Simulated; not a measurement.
## Phonons of CmSe2 (P4/nmm)

Question: is the lattice of CmSe2 (P4/nmm) stable, and if so, what are its coupling constant and resistivity?

Method: DFT PBE, scalar-relativistic, plane waves, PAW.

In doubt: an open 5f shell, unless half filled, can sit in one of many states, so energies may not be the lowest and differences between runs may mislead.

## (1) The structure

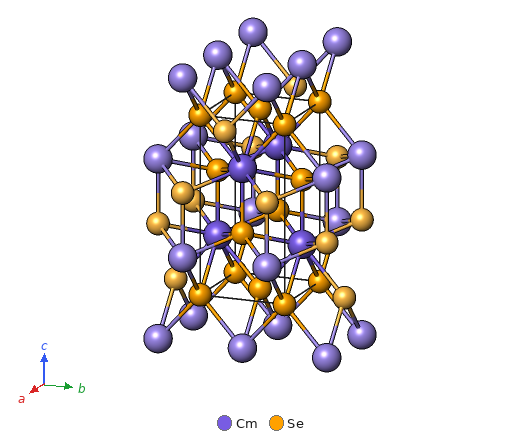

Start, viewed slightly off an axis; curium blue, selenium orange. Some periodic images of atoms are drawn too.

## (2) Relaxing cell and atoms

The volume is held at the measured value and the cell's shape and atoms relax.

The input, input.yaml:

```yaml
crystal:
  lattice:
    - [4.096, 0.0, 0.0]
    - [0.0, 4.096, 0.0]
    - [0.0, 0.0, 8.369]
  atoms:
    - { symbol: Cm, position: [0.5, 0.0, 0.27], spin: 7.37 }
    - { symbol: Cm, position: [0.0, 0.5, 0.73], spin: 7.37 }
    - { symbol: Se, position: [0.0, 0.0, 0.0] }
    - { symbol: Se, position: [0.5, 0.5, 0.0] }
    - { symbol: Se, position: [0.5, 0.0, 0.63] }
    - { symbol: Se, position: [0.0, 0.5, 0.37] }
kpoints:
  mp_grid: { grid: [6, 6, 4] }
hamiltonian:
  xc: pbe
scf:
  occupations: { method: gaussian, width: 0.1 }
output:
  forces: true
  stress: true
  eigenvalues: true
  populations: true
magnetization:
  spin_polarized: true
relax:
  adjacent_minimum: "off"
  f_tol: 0.005
  max_steps: 80
  cell: { stress_tol: 0.05, fix: [volume] }
```

Launch:

```bash
$ dft run input.yaml --threads 4 --pin off --max-ram 20480MiB --backend cpu --events-out ev --progress --plain --runs-dir out
```

Numbers of over 12 decimals in the logs are rounded to 6 here.

What it wrote:

```text
Cm: projections on atomic orbitals take those of the free atom [Xe 4f14 5d10] 5f7 6s2 6p6 6d1 7s2, of charge +0.00 (hamiltonian.pseudopotentials.projection_atoms); the dataset's partial waves leave at most 1.5e-4 of an orbital's norm unspanned inside its sphere
Engine: dft, aarch64-unknown-linux-gnu
Pseudopotentials: kind: paw
Pseudopotential: Cm, paw, valence charge 18, recommended cutoff 420 eV (normal), Cm.paw
Pseudopotential: Se, paw, valence charge 16, recommended cutoff 420 eV (normal), Se.paw
Functional definition: PBE
  parameter kappa = 0.804
  parameter beta = 0.066725
  exchange = pbe_x(kappa = kappa, mu = beta*pi^2/3)
  correlation = pbe_c(beta = beta)
Crystal: 6 atoms, lattice volume = 140.409 Å³
Basis set: ecut = 420 eV, 2731 PW (Γ), exchange–correlation on 60×60×120 points (8 copies of the dense FFT grid, shifted against one another)
Bands: 69, of which v1, the nominal top of the filled ones, is band 50 counted from 1 (49 counted from 0)
Symmetry: 16 space group operations
Space group: P4/nmm (ITA 129), of the structure as read, at distance tolerance 5.2e-5 Å
Magnetic group: BNS 129.411 (UNI 1071), of the structure as read, at distance tolerance 5.2e-5 Å
k-points: 30 of 144
Non-local potential: Cm, projectors of the file, l = 0: 3, l = 1: 2, l = 2: 2, l = 3: 3
Non-local potential: Se, projectors of the file, l = 0: 2, l = 1: 2, l = 2: 3, l = 3: 1
PAW form: soft (Blöchl's): semilocal exchange-correlation on the pseudo side does not see the compensation charge
PAW one-centre angular grid: Cm, 590 points (default); XC on 64 Gauss nodes
PAW one-centre angular grid: Se, 590 points (default); XC on 64 Gauss nodes
Initial density: superposition of atomic densities (chi_scale 0.1, normalization cell, long waves kept (reshape's long-wave potential 0.34 eV rms))
Starting moments: Σ|m| = 14.74 μB on 2 of 6 sites
Initial wavefunctions: pseudopotential atomic-orbital guess
Functional: x = pbe(κ = 0.804, μ = 0.219515), c = pbe(β = 0.066725)
SCF iter   1: F=—  HF=-54281.420269 eV  |F-HF|=—  |Δ(HF+E_count)|=         —  Δρ=5.30e-2 (↑5.01e-2 ↓5.30e-2)  dr2=4.94e1  dr2_m=6.16e-2  M=13.563 μB ∫|m|=14.114 μB  β_m=0.30  ethr=3.10e-3  ⟨swp⟩=5.7  Hψ=14910  notcnv=0
Mixer restart at iter 1: flushing history
preconditioner: auto → Kerker (q_TF=auto, 2.578 Å⁻¹)  [metal: Δε(μ)=0.018 eV  Ē_g=7.010 eV  σ=0.100 eV  W_gap=0.10  n_scr=38 (ndim 8)  ℏωp=20.8 eV  f_vac=0.000  D(μ)=6.15/eV (n_scr^D=54)]
spin=Collinear: Kerker preconditioning applied to the charge; magnetization (m = ρ↑ − ρ↓) channel mixes plain (no charge-response kernel on spin).
SCF iter   2: F=—  HF=-54277.872908 eV  |F-HF|=—  |Δ(HF+E_count)|=    3.55e0  Δρ=3.69e-2 (↑3.06e-2 ↓3.69e-2)  dr2=2.40e1  dr2_m=5.59e-2  M=13.423 μB ∫|m|=13.865 μB  β_m=0.54  ethr=3.10e-3  ⟨swp⟩=2.2  Hψ=7249  notcnv=0  defer=407
SCF iter   3: F=—  HF=-54274.034949 eV  |F-HF|=—  |Δ(HF+E_count)|=    3.84e0  Δρ=1.04e-2 (↑9.94e-3 ↓1.04e-2)  dr2=3.22e0  dr2_m=4.21e-3  M=13.421 μB ∫|m|=13.640 μB  β_m=0.61  ethr=3.10e-3  ⟨swp⟩=3.0  Hψ=8219  notcnv=0  defer=442
SCF iter   4: F=—  HF=-54273.399008 eV  |F-HF|=—  |Δ(HF+E_count)|=   6.36e-1  Δρ=1.02e-2 (↑5.63e-3 ↓1.02e-2)  dr2=4.93e-1  dr2_m=2.48e-2  M=13.737 μB ∫|m|=13.790 μB  β_m=0.81  ethr=3.10e-3  ⟨swp⟩=2.2  Hψ=5589  notcnv=0  defer=454
SCF iter   5: F=—  HF=-54273.807953 eV  |F-HF|=—  |Δ(HF+E_count)|=   4.09e-1  Δρ=3.78e-3 (↑2.22e-3 ↓3.78e-3)  dr2=1.14e-1  dr2_m=6.40e-3  M=13.831 μB ∫|m|=13.991 μB  β_m=0.82  ethr=4.93e-4  ⟨swp⟩=2.1  Hψ=7055  notcnv=0  defer=465
SCF iter   6: F=—  HF=-54273.792258 eV  |F-HF|=—  |Δ(HF+E_count)|=   1.57e-2  Δρ=2.18e-3 (↑2.18e-3 ↓1.29e-3)  dr2=4.28e-2  dr2_m=6.61e-4  M=13.845 μB ∫|m|=14.076 μB  β_m=0.87  ethr=1.14e-4  ⟨swp⟩=2.0  Hψ=7772  notcnv=0  defer=465
SCF iter   7: F=—  HF=-54273.794757 eV  |F-HF|=—  |Δ(HF+E_count)|=   2.50e-3  Δρ=7.78e-4 (↑5.28e-4 ↓7.78e-4)  dr2=1.02e-2  dr2_m=1.89e-4  M=13.827 μB ∫|m|=14.064 μB  β_m=0.92  ethr=4.28e-5  ⟨swp⟩=2.9  Hψ=8068  notcnv=0  defer=453
SCF iter   8: F=—  HF=-54273.793275 eV  |F-HF|=—  |Δ(HF+E_count)|=   1.48e-3  Δρ=4.96e-4 (↑2.51e-4 ↓4.96e-4)  dr2=2.18e-3  dr2_m=6.88e-5  M=13.829 μB ∫|m|=14.063 μB  β_m=0.96  ethr=1.02e-5  ⟨swp⟩=2.8  Hψ=6392  notcnv=0  defer=450
SCF iter   9: F=—  HF=-54273.793654 eV  |F-HF|=—  |Δ(HF+E_count)|=   3.78e-4  Δρ=9.31e-5 (↑8.75e-5 ↓9.31e-5)  dr2=7.53e-5  dr2_m=6.49e-7  M=13.828 μB ∫|m|=14.053 μB  β_m=0.88  ethr=2.18e-6  ⟨swp⟩=2.4  Hψ=5844  notcnv=0  defer=450
SCF iter  10: F=—  HF=-54273.793619 eV  |F-HF|=—  |Δ(HF+E_count)|=   3.45e-5  Δρ=4.92e-5 (↑4.65e-5 ↓4.92e-5)  dr2=1.58e-5  dr2_m=8.31e-8  M=13.827 μB ∫|m|=14.051 μB  β_m=0.83  ethr=7.53e-8  ⟨swp⟩=2.0  Hψ=7158  notcnv=0  defer=450
SCF iter  11: F=—  HF=-54273.793621 eV  |F-HF|=—  |Δ(HF+E_count)|=   1.45e-6  Δρ=1.98e-5 (↑1.98e-5 ↓1.95e-5)  dr2=3.07e-6  dr2_m=2.70e-8  M=13.827 μB ∫|m|=14.051 μB  β_m=0.92  ethr=1.58e-8  ⟨swp⟩=2.0  Hψ=7059  notcnv=0  defer=450
SCF iter  12: F=—  HF=-54273.793623 eV  |F-HF|=—  |Δ(HF+E_count)|=   2.15e-6  Δρ=7.10e-6 (↑7.10e-6 ↓5.55e-6)  dr2=3.64e-7  dr2_m=2.86e-9  M=13.827 μB ∫|m|=14.051 μB  β_m=0.96  ethr=3.07e-9  ⟨swp⟩=2.0  Hψ=5573  notcnv=0  defer=450
SCF iter  13: F=—  HF=-54273.793623 eV  |F-HF|=—  |Δ(HF+E_count)|=   8.18e-8  Δρ=2.61e-6 (↑2.61e-6 ↓2.13e-6)  dr2=4.22e-8  dr2_m=4.43e-10  M=13.827 μB ∫|m|=14.051 μB  β_m=0.90  ethr=3.64e-10  ⟨swp⟩=2.0  Hψ=5817  notcnv=0  defer=450
SCF iter  14: F=-54273.793623 eV  HF=-54273.793623 eV  |F-HF|=2.95e-9  |Δ(HF+E_count)|=   8.93e-9  Δρ=1.12e-6 (↑8.58e-7 ↓1.12e-6)  dr2=3.90e-9  dr2_m=6.65e-10  M=13.827 μB ∫|m|=14.051 μB  ethr=4.22e-11  ⟨swp⟩=8.2  Hψ=18852  notcnv=0
SCF 1 converged in 14 iterations: F = -54273.793623 eV  dr2 = 3.90e-9
  greatest PAW one-centre occupation: 1.000 electrons in one spin orbital (limit 2), on the Se atom at site 3 (counted from 0), in its partial waves of l = 2
relax step   1: F+E_penalty+E_count = -54273.79362275 eV  Δ(F+E_penalty+E_count) = +0.000e0 eV  max|allowed force component| = 3.277e-1 eV/Å  Δτ_max = 0.0000 Å  P = +1.954 GPa  Ω = 140.409 Å³  fix = [volume]  reactions: volume +1.954 GPa  (14 SCF iters, dr2 threshold 1.00e-7 eV, accepted)
Basis set: ecut = 420 eV, 2741 PW (Γ), exchange–correlation on 60×60×120 points (8 copies of the dense FFT grid, shifted against one another)
Initial density: handed on by an earlier stage of this run
Starting moments: Σ|m| = 14.74 μB on 2 of 6 sites; this step starts from the density that it was given
Initial wavefunctions: those handed on with the density
[...]
SCF iter  16: F=-54273.807813 eV  HF=-54273.807813 eV  |F-HF|=1.46e-11  |Δ(HF+E_count)|=  7.28e-12  Δρ=1.57e-8 (↑1.15e-8 ↓1.57e-8)  dr2=1.42e-12  dr2_m=2.08e-14  M=13.837 μB ∫|m|=14.051 μB  β_m=0.79  ethr=1.00e-12  ⟨swp⟩=2.3  Hψ=11467  notcnv=0
SCF iter  17: F=-54273.807813 eV  HF=-54273.807813 eV  |F-HF|=0.00e0  |Δ(HF+E_count)|=    0.00e0  Δρ=5.42e-9 (↑4.83e-9 ↓5.42e-9)  dr2=2.12e-13  dr2_m=1.05e-14  M=13.837 μB ∫|m|=14.051 μB  ethr=1.00e-12  ⟨swp⟩=2.0  Hψ=10217  notcnv=0
the search or the solves at the SCF's close seem to have found levels that the self-consistency loop had missed (the run counts 1). By its estimate they hold under 1e-12 electrons; where the run keeps them, the occupations were computed again with them
SCF 3 converged in 17 iterations: F = -54273.807813 eV  dr2 = 2.12e-13
relax step   3: F+E_penalty+E_count = -54273.80781303 eV  Δ(F+E_penalty+E_count) = -1.419e-2 eV  max|allowed force component| = 1.600e-2 eV/Å  Δτ_max = 0.0367 Å  P = +1.950 GPa  Ω = 140.409 Å³  energy of the carried Pulay correction = -5.825e-17 eV  fix = [volume]  reactions: volume +1.950 GPa  (17 SCF iters, accepted)
[...]
relax step   4: F+E_penalty+E_count = -54273.80785915 eV  Δ(F+E_penalty+E_count) = -4.613e-5 eV  max|allowed force component| = 2.834e-3 eV/Å  Δτ_max = 0.0017 Å  P = +1.951 GPa  Ω = 140.409 Å³  energy of the carried Pulay correction = -3.329e-17 eV  fix = [volume]  reactions: volume +1.951 GPa  (7 SCF iters, dr2 threshold 1.60e-8 eV, accepted)
Initial wavefunctions: pseudopotential atomic-orbital guess (no wavefunctions were taken with the density)
iter 1 solved again at ethr=1.35e-8 eV; its pass at ethr=3.10e-3 eV (dr2=1.35e-5 eV) is discarded
SCF iter   1: F=—  HF=-54273.807292 eV  |F-HF|=—  |Δ(HF+E_count)|=         —  Δρ=1.01e-4 (↑1.01e-4 ↓1.01e-4)  dr2=1.20e-6  dr2_m=1.24e-8  M=13.836 μB ∫|m|=14.052 μB  β_m=0.65  ethr=1.35e-8  ⟨swp⟩=3.7  Hψ=26424  notcnv=0
spin=Collinear: Kerker preconditioning applied to the charge; magnetization (m = ρ↑ − ρ↓) channel mixes plain (no charge-response kernel on spin).
SCF iter   2: F=—  HF=-54273.807789 eV  |F-HF|=—  |Δ(HF+E_count)|=   4.96e-4  Δρ=3.64e-5 (↑3.64e-5 ↓3.64e-5)  dr2=1.60e-7  dr2_m=2.32e-9  M=13.836 μB ∫|m|=14.052 μB  β_m=0.65  ethr=1.20e-9  ⟨swp⟩=2.0  Hψ=5314  notcnv=0
SCF iter   3: F=—  HF=-54273.807862 eV  |F-HF|=—  |Δ(HF+E_count)|=   7.34e-5  Δρ=4.82e-7 (↑4.82e-7 ↓4.13e-7)  dr2=1.71e-9  dr2_m=4.66e-11  M=13.836 μB ∫|m|=14.052 μB  β_m=0.69  ethr=1.60e-10  ⟨swp⟩=2.0  Hψ=5550  notcnv=0
SCF iter   4: F=—  HF=-54273.807847 eV  |F-HF|=—  |Δ(HF+E_count)|=   1.52e-5  Δρ=2.83e-7 (↑2.66e-7 ↓2.83e-7)  dr2=9.96e-10  dr2_m=9.64e-12  M=13.836 μB ∫|m|=14.052 μB  β_m=0.78  ethr=1.71e-12  ⟨swp⟩=2.1  Hψ=6863  notcnv=0
SCF iter   5: F=—  HF=-54273.807847 eV  |F-HF|=—  |Δ(HF+E_count)|=  8.08e-10  Δρ=1.75e-7 (↑1.25e-7 ↓1.75e-7)  dr2=3.90e-10  dr2_m=3.50e-12  M=13.836 μB ∫|m|=14.052 μB  β_m=0.89  ethr=1.00e-12  ⟨swp⟩=2.0  Hψ=5317  notcnv=0
SCF iter   6: F=—  HF=-54273.807847 eV  |F-HF|=—  |Δ(HF+E_count)|=  5.82e-11  Δρ=6.29e-8 (↑5.82e-8 ↓6.29e-8)  dr2=4.19e-11  dr2_m=8.50e-13  M=13.836 μB ∫|m|=14.052 μB  β_m=0.94  ethr=1.00e-12  ⟨swp⟩=2.0  Hψ=5078  notcnv=0
SCF iter   7: F=-54273.807847 eV  HF=-54273.807847 eV  |F-HF|=4.37e-11  |Δ(HF+E_count)|=  4.37e-11  Δρ=8.04e-8 (↑4.55e-8 ↓8.04e-8)  dr2=3.67e-11  dr2_m=5.94e-13  M=13.836 μB ∫|m|=14.052 μB  ethr=1.00e-12  ⟨swp⟩=2.2  Hψ=11475  notcnv=0
SCF 5 converged in 7 iterations: F = -54273.807847 eV  dr2 = 3.67e-11
relax step   5: F+E_penalty+E_count = -54273.80784698 eV  Δ(F+E_penalty+E_count) = +1.218e-5 eV  max|allowed force component| = 2.813e-3 eV/Å  Δτ_max = 0.0000 Å  P = +1.951 GPa  Ω = 140.409 Å³  fix = [volume]  reactions: volume +1.951 GPa  stress off target by 1.37e-2 GPa on what of the cell is left free  SCF on the basis re-selected at this cell (its energy is not comparable with the rows above)  (7 SCF iters)
basis re-selected at this cell: Δ(F+E_penalty+E_count) = +1.218e-5 eV, ΔP = +0.001 GPa vs the last step (what re-selecting the basis moved, of the pressure what is left beyond the Pulay correction that the steps carried, after the strain that the cell walked since its last selection, with what the two solves' SCF thresholds leave and, on support functions, any second-order correction that the steps lacked; it is no m [...]
SCF converged after 7 iterations
Magnetization: 13.8359 μB (56.9180 up, 43.0820 down)
Absolute magnetization: 14.0470 μB (∫|ρ↑−ρ↓|, with the PAW one-centre terms)
Spin contamination: 0.1422 ħ² per cell (⟨S²⟩ above its minimum at these occupations)
Per-site moments (μB) at R_I (Å): [(6.688516, 1.236504), (6.688516, 1.236504), (-0.032997, 1.192811), (-0.032997, 1.192811), (-0.00111607, 1.236504), (-0.00111607, 1.236504)]
Free energy (F): -54273.807847 eV
Harris-Foulkes:  -54273.807847 eV  (|F-HF|=4.37e-11)
Internal energy: -54273.800456 eV  (E = F + TS)
E sigma→0 (E₀):  -54273.804152 eV
Entropy (-TS):   -0.007391 eV (-1.232 meV/atom)
Fermi energy:    13.184152 eV
--- Per-component energies (eV) ---
  E_band       = -1252.563205
  E_kinetic    = 1190.658725
  E_local      = -12107.324216  (includes V_loc(G=0)·N_el)
  E_nonlocal   = -813.038007
  E_hartree    = 5671.971502
  E_xc         = -771.746614
  E_vxc        = -781.167742  (∫ρ·V_xc dr)
  E_paw        = -35460.944342  (= ΣΔE_a)
  E_vpaw       = -85.632575  (= ΣTr[D̂ρ^β])
  E_aug_tail   = -0.002465  (compensation charges beyond the density's cutoff)
  E_ewald      = -11983.375039
  E_smearing   = -0.007391  (= −TS)
  E_closure    = 0.000000  (closes the sum)
  Σ components = -54273.807847   (vs F -54273.807847, Δ=0.00e0)
--- Forces (eV/Å), atoms counted from 1 ---
  atom   1  Cm     0.00000000     0.00000000    -0.00277110
  atom   2  Cm     0.00000000     0.00000000     0.00277110
  atom   3  Se     0.00000000     0.00000000     0.00000000
  atom   4  Se     0.00000000     0.00000000     0.00000000
  atom   5  Se     0.00000000     0.00000000     0.00281318
  atom   6  Se     0.00000000     0.00000000    -0.00281318
  max |Σ_I F_I| component: 1.73e-18 eV/Å
--- Stress (GPa, compression-positive) ---
        1.944422      -0.000000       0.000000
       -0.000000       1.944422       0.000000
        0.000000       0.000000       1.965012
  P = ⅓ Tr σ = 1.9513 GPa (19.513 kbar)
--- Band table (eV; the first three rows and the last of 60) ---
  k-point 0 ↑: bands = [... 46 lower, 10.2513, 10.3268, 10.3448, 10.3448, 11.0263, 11.2861, 11.2861, 12.5234, ... 15 higher]
  k-point 1 ↑: bands = [... 46 lower, 10.2347, 10.3438, 10.3930, 10.3930, 10.9403, 11.2484, 11.2484, 11.8635, ... 15 higher]
  k-point 2 ↑: bands = [... 46 lower, 10.2500, 10.3728, 10.4312, 10.4312, 10.8574, 11.2099, 11.2099, 11.2359, ... 15 higher]
  k-point 29 ↓: bands = [... 46 lower, 14.0087, 14.0087, 14.0148, 14.0148, 14.0781, 14.0781, 14.2357, 14.2357, ... 15 higher]
--- Relaxed structure (4 steps of the walk, 3 accepted, 1 SCFs on fresh bases) ---
  F+E_penalty+E_count = -54273.80784698 eV   max|allowed force component| = 2.813e-3 eV/Å   (the final SCF, on the basis selected at the relaxed cell)
  cell:  # Å, volume = 140.4085 Å³
    - [4.089427, 0, 0.0]
    - [0, 4.089427, 0.0]
    - [0.0, 0.0, 8.395923]
  atoms:
    - { symbol: Cm, position: [0.5, 0, 0.274173] }
    - { symbol: Cm, position: [0, 0.5, 0.725827] }
    - { symbol: Se, position: [0, 0, 0] }
    - { symbol: Se, position: [0.5, 0.5, 0] }
    - { symbol: Se, position: [0.5, 0, 0.631755] }
    - { symbol: Se, position: [0, 0.5, 0.368245] }
--- Löwdin populations: 6 sites ---
  site symbol       q [e]    m [muB]
     0     Cm     17.7400     6.9733
     1     Cm     17.7400     6.9733
     2     Se     15.9830    -0.0459
     3     Se     15.9830    -0.0459
     4     Se     16.1976    -0.0155
     5     Se     16.1976    -0.0155
  spilling = 0.001586 (of n_electrons = 100.000000)
```

Elapsed: 76 s, on 4 threads of Arm Neoverse V1, shared host; peak memory 0.84 GiB.

Relaxation path:

| step | energy less that of the first step (eV) | largest force component (eV/Å) | pressure (GPa) | volume (Å³) |
| --- | --- | --- | --- | --- |
| 1 | 0.0000 | 0.3277 | 1.95 | 140.41 |
| 2 | 0.0145 | 0.4633 | 2.03 | 140.41 |
| 3 | -0.0142 | 0.0160 | 1.95 | 140.41 |
| 4 | -0.0142 | 0.0028 | 1.95 | 140.41 |
| 5* | -0.0142 | 0.0028 | 1.95 | 140.41 |

Relaxation steps marked * repeat the geometry before them on a plane-wave basis chosen anew for their cell, so energy and pressure can jump there. Relaxation step 2 was tried and not accepted.

The run keeps the 16 symmetry operations that it works with, so distortions that break them were not tested.

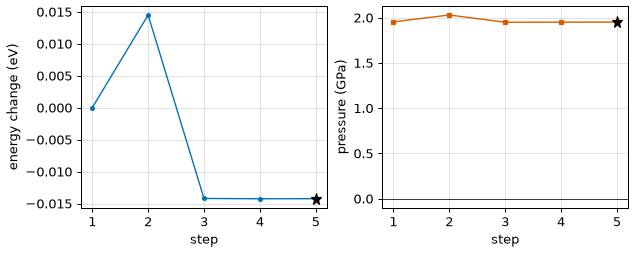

Energy and pressure along the relaxation. Stars mark steps on a basis chosen anew.

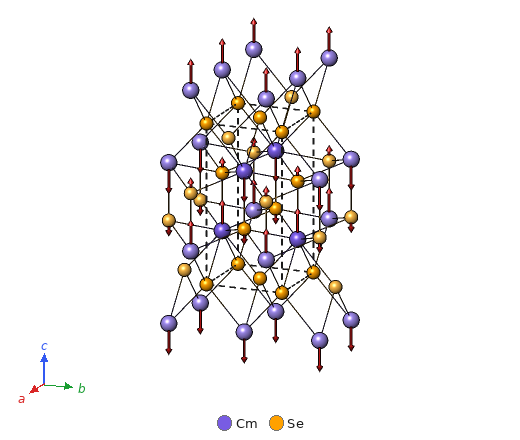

Displacements in the relaxation, exaggerated, measured against the changing cell; the longest in the cell stands for 0.04 Å. Some periodic images of atoms are drawn too.

| conventional cell, symmetrised | before | after | change |
| --- | --- | --- | --- |
| a (Å) | 4.096 | 4.089 | -0.2 % |
| b (Å) | 4.096 | 4.089 | -0.2 % |
| c (Å) | 8.369 | 8.396 | +0.3 % |
| volume (Å³/atom) | 23.40 | 23.40 | +0.0 % |

The atoms that moved most (Å, as changes of fractional coordinates times the final cell):

| atom | dx | dy | dz | length |
| --- | --- | --- | --- | --- |
| Cm1 | 0.000 | 0.000 | 0.035 | 0.035 |
| Cm2 | 0.000 | 0.000 | -0.035 | 0.035 |
| Se5 | 0.000 | 0.000 | 0.015 | 0.015 |
| Se6 | 0.000 | 0.000 | -0.015 | 0.015 |

Final coordinates:

```xyz
6
Lattice="4.0894 0.0000 0.0000 0.0000 4.0894 0.0000 0.0000 0.0000 8.3959" Properties=species:S:1:pos:R:3 pbc="T T T"
Cm    2.0447    0.0000    2.3019
Cm    0.0000    2.0447    6.0940
Se    0.0000    0.0000    0.0000
Se    2.0447    2.0447    0.0000
Se    2.0447    0.0000    5.3042
Se    0.0000    2.0447    3.0918
```

Numbers from this step:

```
magnetization          : 13.84 μB
absolute magnetization : 14.05 μB
site moments           : 6.689, 6.689, -0.03300, -0.03300, -0.001116, -0.001116 μB
pressure               : 1.951 GPa
volume per atom        : 23.40 Å³/atom
metallic on mesh       : yes
gap on the k-mesh      : 0 eV
```

The largest force is now 0.0028 eV/Å and the largest stress component 2.0 GPa.

## (3) Relaxing tightly for phonons

Residual forces and stress shift phonon frequencies, so the cell is relaxed again, with tight thresholds and the mesh and smearing of this input.

The input, input.yaml:

```yaml
crystal:
  lattice:
    - [4.0894274386, 0.0, 0.0]
    - [0.0, 4.0894274386, 0.0]
    - [0.0, 0.0, 8.3959230693]
  atoms:
    - { symbol: Cm, position: [0.5, 0.0, 0.2741734562], spin: 7.36 }
    - { symbol: Cm, position: [0.0, 0.5, 0.7258265438], spin: 7.36 }
    - { symbol: Se, position: [0.0, 0.0, 0.0] }
    - { symbol: Se, position: [0.5, 0.5, 0.0] }
    - { symbol: Se, position: [0.5, 0.0, 0.6317546615] }
    - { symbol: Se, position: [0.0, 0.5, 0.3682453385] }
kpoints:
  mp_grid: { grid: [8, 8, 3] }
hamiltonian:
  xc: pbe
scf:
  occupations: { method: gaussian, width: 0.15 }
output:
  forces: true
  stress: true
  eigenvalues: true
  populations: true
magnetization:
  spin_polarized: true
relax:
  adjacent_minimum: "off"
  f_tol: 0.001
  max_steps: 60
  cell: { stress_tol: 0.01, fix: [volume] }
```

What it wrote:

```text
[the first part of the log is left out]
  max |Σ_I F_I| component: 0.00e0 eV/Å
--- Stress (GPa, compression-positive) ---
        1.919092       0.000000       0.000000
        0.000000       1.919092       0.000000
        0.000000       0.000000       1.916773
  P = ⅓ Tr σ = 1.9183 GPa (19.183 kbar)
--- Band table (eV; the first three rows and the last of 60) ---
[...]
--- Relaxed structure (3 steps of the walk, 2 accepted, 1 SCFs on fresh bases) ---
[...]
cell:  # Å, volume = 140.4085 Å³
    - [4.089775, 0, 0.0]
    - [0, 4.089775, 0.0]
    - [0.0, 0.0, 8.394496]
  atoms:
    - { symbol: Cm, position: [0.5, 0, 0.274080] }
    - { symbol: Cm, position: [0, 0.5, 0.725920] }
    - { symbol: Se, position: [0, 0, 0] }
    - { symbol: Se, position: [0.5, 0.5, 0.0] }
    - { symbol: Se, position: [0.5, 0, 0.631932] }
    - { symbol: Se, position: [0, 0.5, 0.368068] }
--- Löwdin populations: 6 sites ---
  site symbol       q [e]    m [muB]
     0     Cm     17.7389     6.9750
     1     Cm     17.7389     6.9750
     2     Se     15.9838    -0.0296
     3     Se     15.9838    -0.0296
     4     Se     16.1979    -0.0184
     5     Se     16.1979    -0.0184
  spilling = 0.001587 (of n_electrons = 100.000000)
```

The job ended after 53 s (4 threads; peak memory 0.84 GiB).

Little changed from the start: no atom moved by 0.005 Å and no cell edge by 0.1 %.

Numbers from this step:

```
magnetization          : 13.87 μB
absolute magnetization : 14.03 μB
site moments           : 6.691, 6.691, -0.01866, -0.01866, -0.003820, -0.003820 μB
pressure               : 1.918 GPa
```

The largest force is now 6.3e-4 eV/Å and the largest stress component 1.9 GPa; the volume is held.

(Continued in part 2 of 2.)

[Logs are printed without paths, hosts, clocks, repeated set-up lines and the standing remarks that a program may print on its own settings, such as how far it seeks lower states.]

[Hosts, paths, dates, database ids (printed as entryN), source tags and the programs' standing remarks are cut or masked in the printed files.]
